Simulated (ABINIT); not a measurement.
# WN2 (P-6m2): G0W0 in ABINIT against the exchange cutoff

Aim: move the exchange cutoff of a G0W0 run on WN2 (P-6m2) over a wide range.

Calculated with ABINIT 10.8.3; LDA and many-body steps on it, plane waves.

## Step 1: The structure

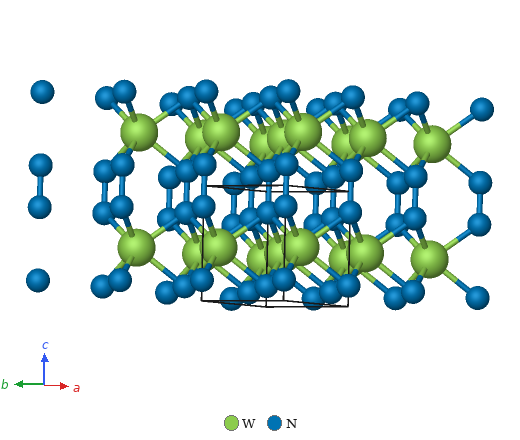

The starting structure, seen from a free direction (tungsten green, nitrogen blue). 3×3×2 cells are drawn. Bonds to atoms that aren't drawn are left out. Some periodic images of atoms are drawn too.

The cell and positions are those that the Materials Project relaxed with its own functionals (PBE, PBE+U or r2SCAN), kept fixed. Spin-orbit coupling is left out unless a step names it.

## Step 2: Screening, 3×3×4 mesh, 23 bands, screening to 106.1 eV

This step: ABINIT 10.8.3; RPA screening on LDA, plane waves, norm-conserving pseudopotentials.

The RPA dielectric matrix is built and inverted for each q.

Input file run.abi:

```
acell 3*1.0 Angstrom
rprim 
  2.916411721865 -0.000000000017 0.000000000000
  -1.458205860918 2.525686639039 0.000000000000
  0.000000000000 0.000000000000 3.901108730000
ntypat 2
znucl 74 7
natom 3
typat 1 2 2
xred 
  0.666666666667 0.333333333333 0.500000000000
  0.000000000000 -0.000000000000 0.818249040000
  0.000000000000 -0.000000000000 0.181750960000
pp_dirpath "pseudos"
pseudos "W.upf, N.upf"
ecut 36
ngkpt 3 3 4
nshiftk 1
shiftk 0 0 0
kptopt 1
chksymbreak 0
istwfk *1
occopt 1
irdwfk 1
optdriver 3
nband 23
ecuteps 3.9
inclvkb 2
awtr 1
symchi 1
indata_prefix "in"
outdata_prefix "out"
tmpdata_prefix "tmp"
```

Launch:

```bash
> OMP_NUM_THREADS=1 mpirun -n 4 abinit run.abi > log
```

The program printed:

```text
.Version 10.8.3 of ABINIT. v10.8.2 released Aug 2026.

 Symmetries : space group P-6 m 2 (#187); Bravais hP (primitive hexag.)
[... echo of the input left out ...]
== DATASET  1 ==================================================================
-   mpi_nproc: 4, omp_nthreads: 1 (-1 if OMP is not activated)

--- !DatasetInfo
iteration_state: {dtset: 1, }
dimensions: {natom: 3, nkpt: 9, mband: 23, nsppol: 1, nspinor: 1, nspden: 1, mpw: 2041, }
cutoff_energies: {ecut:  36.0, pawecutdg:  -1.0, }
electrons: {nelect:   2.40000000E+01, charge:   0.00000000E+00, occopt:   1.00000000E+00, tsmear:   1.00000000E-02, }

 SCREENING: Calculation of the susceptibility and dielectric matrices

 Based on a program developped by R.W. Godby, V. Olevano, G. Onida, and L. Reining.
 Incorporated in ABINIT by V. Olevano, G.-M. Rignanese, and M. Torrent.
.Using double precision arithmetic ; gwpc =  8

[... cell and pseudopotentials left out ...]
--------------------------------------------------------------------------------

 ==== K-mesh for the wavefunctions ====
 Number of points in the irreducible wedge :     9
[... list of points left out ...]
 Together with 12 symmetry operations and time-reversal symmetry
 yields    36 points in the full Brillouin Zone.

 ==== Q-mesh for the screening function ====
 Number of points in the irreducible wedge :     9
[... list of points left out ...]
 Together with 12 symmetry operations and time-reversal symmetry
 yields    36 points in the full Brillouin Zone.

 setmesh: FFT mesh size selected  =    18x   18x   27
          total number of points  =         8748

 vcoul_init : cutoff-mode = AUXILIARY_FUNCTION
 q-points for optical limit:   1
     1)      0.000010    0.000020    0.000030

- screening: taking advantage of time-reversal symmetry
- Maximum band index for partially occupied states nbvw = 12
- Remaining bands to be divided among processors   nbcw = 11
- Number of bands treated by each node ~2

 Number of electrons calculated from density =   24.0000; Expected =   24.0000
 average of density, n =  0.123765
 r_s =    1.2448
 omega_plasma =   33.9355 [eV]

 calculating chi0 at frequencies [eV] :
  1    0.000000E+00    0.000000E+00
  2    0.000000E+00    3.393554E+01

--------------------------------------------------------------------------------
  q-point number  1        q = ( 0.000000, 0.000000, 0.000000) [r.l.u.]
--------------------------------------------------------------------------------
[... chi0 elements left out ...]
 For q-point:  0.000010 0.000020 0.000030
  dielectric constant =  17.0825
  dielectric constant without local fields =  18.4097

  Average fulfillment of the sum rule on Im[epsilon] for q-point    1 :     25.88  [%]
[... wings left out ...]
  q-point number  2        q = ( 0.333333, 0.000000, 0.000000) [r.l.u.]
--------------------------------------------------------------------------------
[... chi0 elements left out ...]
  Average fulfillment of the sum rule on Im[epsilon] for q-point    2 :     43.52  [%]

 [... 7 further q-points ...]
```

The job ended after 3.6 s (4 MPI ranks of Arm Neoverse V1, shared host; peak memory 0.37 GiB).

Numbers from this step:

| Item | Value |
| --- | --- |
| ε∞ with local fields, on this mesh, along the program's q direction | 17.08 |
| the same without local fields | 18.41 |
| plasma frequency | 33.94 eV |
| plane waves in the screening matrix | 73 |

Local fields lower ε∞ by 7 %. On a Γ-centred mesh this coarse the value itself is usually too large, while a short band sum pulls it down.

## Step 3: 3.6 Ha

This step: G0W0 on LDA, plane waves, norm-conserving pseudopotentials.

Edit run.abi of step 2 so:

```diff
@@ -24,8 +24,19 @@
 irdwfk 1
-optdriver 3
+optdriver 4
 nband 23
+gwcalctyp 0
+ecutsigx 3.6
+symsigma 1
+nkptgw 3
+kptgw 
+  0.3333333333 0.3333333333 0.5000000000
+  0.3333333333 0.3333333333 0.0000000000
+  0.0000000000 0.0000000000 0.0000000000
+bdgw 
+  11 14
+  11 14
+  10 14
 ecuteps 3.9
-inclvkb 2
-awtr 1
-symchi 1
+irdscr 1
+ppmodel 1
 indata_prefix "in"
```

The program printed:

```text
.Version 10.8.3 of ABINIT. v10.8.2 released Aug 2026.

 Symmetries : space group P-6 m 2 (#187); Bravais hP (primitive hexag.)
[... echo of the input left out ...]
== DATASET  1 ==================================================================
-   mpi_nproc: 4, omp_nthreads: 1 (-1 if OMP is not activated)

--- !DatasetInfo
iteration_state: {dtset: 1, }
dimensions: {natom: 3, nkpt: 9, mband: 23, nsppol: 1, nspinor: 1, nspden: 1, mpw: 2041, }
cutoff_energies: {ecut:  36.0, pawecutdg:  -1.0, }
electrons: {nelect:   2.40000000E+01, charge:   0.00000000E+00, occopt:   1.00000000E+00, tsmear:   1.00000000E-02, }

 SIGMA: Calculation of the GW corrections

 Based on a program developped by R.W. Godby, V. Olevano, G. Onida, and L. Reining.
 Incorporated in ABINIT by V. Olevano, G.-M. Rignanese, and M. Torrent.
.Using double precision arithmetic ; gwpc =  8

[... cell and pseudopotentials left out ...]
--------------------------------------------------------------------------------

 ==== K-mesh for the wavefunctions ====
 Number of points in the irreducible wedge :     9
[... list of points left out ...]
 Together with 12 symmetry operations and time-reversal symmetry
 yields    36 points in the full Brillouin Zone.

 ==== Q-mesh for screening function ====
 Number of points in the irreducible wedge :     9
[... list of points left out ...]
 Together with 12 symmetry operations and time-reversal symmetry
 yields    36 points in the full Brillouin Zone.

 vcoul_init : cutoff-mode = AUXILIARY_FUNCTION
 q-points for optical limit:   1
     1)      0.000010    0.000020    0.000030
 setmesh: FFT mesh size selected  =    18x   18x   27
          total number of points  =         8748

 Number of electrons calculated from density =   24.0000; Expected =   24.0000
 average of density, n =  0.123765
 r_s =    1.2448
 omega_plasma =   33.9355 [eV]

 === KS Band Gaps ===
  >>>> For spin  1
   Minimum direct gap =   1.6519 [eV], located at k-point      :   0.3333  0.3333  0.5000
   Fundamental gap    =   1.2604 [eV], Top of valence bands at :   0.3333  0.3333  0.5000
                                       Bottom of conduction at :   0.3333  0.3333  0.0000
 SIGMA fundamental parameters:
 PLASMON POLE MODEL  1
 number of plane-waves for SigmaX                   61
 number of plane-waves for SigmaC and W             61
 number of plane-waves for wavefunctions          2041
 number of bands                                    23
 number of independent spin polarizations            1
 number of spinorial components                      1
 number of k-points in IBZ                           9
 number of q-points in IBZ                           9
 number of symmetry operations                      12
 number of k-points in BZ                           36
 number of q-points in BZ                           36
 number of frequencies for dSigma/dE                 9
 frequency step for dSigma/dE [eV]                0.25
 number of omega for Sigma on real axis              0
 max omega for Sigma on real axis  [eV]           0.00
 zcut for avoiding poles [eV]                     0.10

 EPSILON^-1 parameters (SCR file):
 dimension of the eps^-1 matrix on file             73
 dimension of the eps^-1 matrix used                61
 number of plane-waves for wavefunctions          2041
 number of bands                                    23
 number of q-points in IBZ                           9
 number of frequencies                               2
 number of real frequencies                          1
 number of imag frequencies                          1

 matrix elements of self-energy operator (all in [eV])

 Perturbative Calculation

--- !SelfEnergy_ee
iteration_state: {dtset: 1, }
kpoint     : [   0.333,    0.333,    0.500, ]
spin       : 1
KS_gap     :    1.652
QP_gap     :    2.178
Delta_QP_KS:    0.527
data: !SigmaeeData |
     Band     E0 <VxcDFT>   SigX SigC(E0)      Z dSigC/dE  Sig(E)    E-E0       E
       11  10.580 -15.275 -16.595   3.648   0.808  -0.237 -13.394   1.880  12.460
       12  14.224 -17.990 -16.733   2.520   0.809  -0.236 -14.934   3.056  17.279
       13  15.875 -17.786 -10.103  -3.288   0.815  -0.227 -14.203   3.582  19.458
       14  16.050 -17.592 -10.170  -2.620   0.818  -0.223 -13.665   3.928  19.978

--- !SelfEnergy_ee
iteration_state: {dtset: 1, }
kpoint     : [   0.333,    0.333,    0.000, ]
spin       : 1
KS_gap     :    2.046
QP_gap     :    3.203
Delta_QP_KS:    1.158
data: !SigmaeeData |
     Band     E0 <VxcDFT>   SigX SigC(E0)      Z dSigC/dE  Sig(E)    E-E0       E
       11  12.821 -16.371 -15.542   2.442   0.816  -0.225 -13.701   2.669  15.491
       12  13.438 -17.775 -18.621   4.031   0.801  -0.248 -15.223   2.551  15.989
[...]
--- !SelfEnergy_ee
iteration_state: {dtset: 1, }
kpoint     : [   0.000,    0.000,    0.000, ]
spin       : 1
KS_gap     :    2.511
QP_gap     :    3.241
Delta_QP_KS:    0.729
data: !SigmaeeData |
     Band     E0 <VxcDFT>   SigX SigC(E0)      Z dSigC/dE  Sig(E)    E-E0       E
[...]
12  13.045 -16.557 -15.354   2.404   0.818  -0.222 -13.606   2.951  15.996
       13  15.556 -17.597 -10.635  -2.449   0.816  -0.226 -13.916   3.680  19.237
       14  15.556 -17.597 -10.635  -2.449   0.816  -0.226 -13.916   3.680  19.237

== END DATASET(S) ==============================================================
================================================================================

 -outvars: echo values of variables after computation  --------
           etotal      0.0000000000E+00
            nband          23
             nkpt           9
          spgroup         187
 [... the other variables as echoed above ...]

 Calculation completed.
```

Run time: 2.7 s. Hardware: 4 MPI ranks; peak memory 0.09 GiB; 10 s of CPU time.

Numbers from this step:

```yaml
g0w0_gap_on_the_points_computed: 1.914 eV
starting_gap_on_the_mesh: 1.260 eV
k_of_the_valence_top: 0.3333, 0.3333, 0.5
k_of_the_conduction_bottom: 0.3333, 0.3333, 0
z_at_the_valence_top: 0.809
z_at_the_conduction_bottom: 0.819
least_direct_g0w0_gap_on_the_computed_points: 2.179 eV
```

## Step 4: 7.2 Ha

Edit run.abi of step 3 so:

```diff
@@ -27,3 +27,3 @@
 gwcalctyp 0
-ecutsigx 3.6
+ecutsigx 7.2
 symsigma 1
```

The program printed:

```text
.Version 10.8.3 of ABINIT. v10.8.2 released Aug 2026.

 Symmetries : space group P-6 m 2 (#187); Bravais hP (primitive hexag.)
[... echo of the input left out ...]
== DATASET  1 ==================================================================
-   mpi_nproc: 4, omp_nthreads: 1 (-1 if OMP is not activated)

--- !DatasetInfo
iteration_state: {dtset: 1, }
dimensions: {natom: 3, nkpt: 9, mband: 23, nsppol: 1, nspinor: 1, nspden: 1, mpw: 2041, }
cutoff_energies: {ecut:  36.0, pawecutdg:  -1.0, }
electrons: {nelect:   2.40000000E+01, charge:   0.00000000E+00, occopt:   1.00000000E+00, tsmear:   1.00000000E-02, }

 SIGMA: Calculation of the GW corrections

 Based on a program developped by R.W. Godby, V. Olevano, G. Onida, and L. Reining.
 Incorporated in ABINIT by V. Olevano, G.-M. Rignanese, and M. Torrent.
.Using double precision arithmetic ; gwpc =  8

[... cell and pseudopotentials left out ...]
--------------------------------------------------------------------------------

 ==== K-mesh for the wavefunctions ====
 Number of points in the irreducible wedge :     9
[... list of points left out ...]
 Together with 12 symmetry operations and time-reversal symmetry
 yields    36 points in the full Brillouin Zone.

 ==== Q-mesh for screening function ====
 Number of points in the irreducible wedge :     9
[... list of points left out ...]
 Together with 12 symmetry operations and time-reversal symmetry
 yields    36 points in the full Brillouin Zone.

 vcoul_init : cutoff-mode = AUXILIARY_FUNCTION
 q-points for optical limit:   1
     1)      0.000010    0.000020    0.000030
 setmesh: FFT mesh size selected  =    20x   20x   30
          total number of points  =        12000

 Number of electrons calculated from density =   24.0000; Expected =   24.0000
[...]
number of plane-waves for wavefunctions          2041
 number of bands                                    23
 number of q-points in IBZ                           9
 number of frequencies                               2
 number of real frequencies                          1
 number of imag frequencies                          1

 matrix elements of self-energy operator (all in [eV])

 Perturbative Calculation

--- !SelfEnergy_ee
iteration_state: {dtset: 1, }
kpoint     : [   0.333,    0.333,    0.500, ]
spin       : 1
KS_gap     :    1.652
QP_gap     :    1.995
Delta_QP_KS:    0.343
data: !SigmaeeData |
     Band     E0 <VxcDFT>   SigX SigC(E0)      Z dSigC/dE  Sig(E)    E-E0       E
       11  10.580 -15.275 -17.600   3.661   0.807  -0.239 -14.196   1.079  11.659
       12  14.224 -17.990 -18.245   2.523   0.808  -0.238 -16.157   1.833  16.056
       13  15.875 -17.786 -11.839  -3.273   0.814  -0.229 -15.610   2.176  18.051
[...]
--- !SelfEnergy_ee
iteration_state: {dtset: 1, }
kpoint     : [   0.333,    0.333,    0.000, ]
spin       : 1
KS_gap     :    2.046
QP_gap     :    2.891
Delta_QP_KS:    0.845
data: !SigmaeeData |
     Band     E0 <VxcDFT>   SigX SigC(E0)      Z dSigC/dE  Sig(E)    E-E0       E
[...]
--- !SelfEnergy_ee
iteration_state: {dtset: 1, }
kpoint     : [   0.000,    0.000,    0.000, ]
spin       : 1
KS_gap     :    2.511
QP_gap     :    3.205
Delta_QP_KS:    0.694
data: !SigmaeeData |
     Band     E0 <VxcDFT>   SigX SigC(E0)      Z dSigC/dE  Sig(E)    E-E0       E
[...]
13  15.556 -17.597 -12.182  -2.436   0.814  -0.228 -15.170   2.426  17.983
       14  15.556 -17.597 -12.182  -2.436   0.814  -0.228 -15.170   2.426  17.983

== END DATASET(S) ==============================================================
================================================================================

 -outvars: echo values of variables after computation  --------
           etotal      0.0000000000E+00
            nband          23
             nkpt           9
          spgroup         187
 [... the other variables as echoed above ...]

 Calculation completed.
```

It took 2.8 s on 4 MPI ranks; peak memory 0.09 GiB.

This step gave:

| Property | Result |
| --- | --- |
| G0W0 gap on the points computed | 1.783 eV |
| starting gap on the mesh | 1.260 eV |
| k of the valence top | 0.3333, 0.3333, 0.5 |
| k of the conduction bottom | 0.3333, 0.3333, 0 |
| Z at the valence top | 0.808 |
| Z at the conduction bottom | 0.818 |
| least direct G0W0 gap on the computed points | 1.995 eV |

(Part 1 of 2 ends here.)

[Paths, hosts, dates, memory and timing lines, banners, echoed tables and standing remarks are left out of the program output.]

[Logs are printed without paths, hosts, clocks, repeated set-up lines and the standing remarks that a program may print on its own settings, such as how far it seeks lower states.]

[Runs of the session that timed out or met a known fault of the program may be left out.]

[Hosts, paths, dates, database ids (printed as entryN), source tags and the programs' standing remarks are cut or masked in the printed files.]

[G0W0 gaps are taken among the corrected bands and points alone; a level outside them can change the order at an edge.]

[Where the unnamed code stands beside ABINIT at settings called matched, ABINIT's density can come from a denser mesh and the files from another edition; pairs whose starting gaps differed by over 0.03 eV were left out, so agreement reads better than it is.]
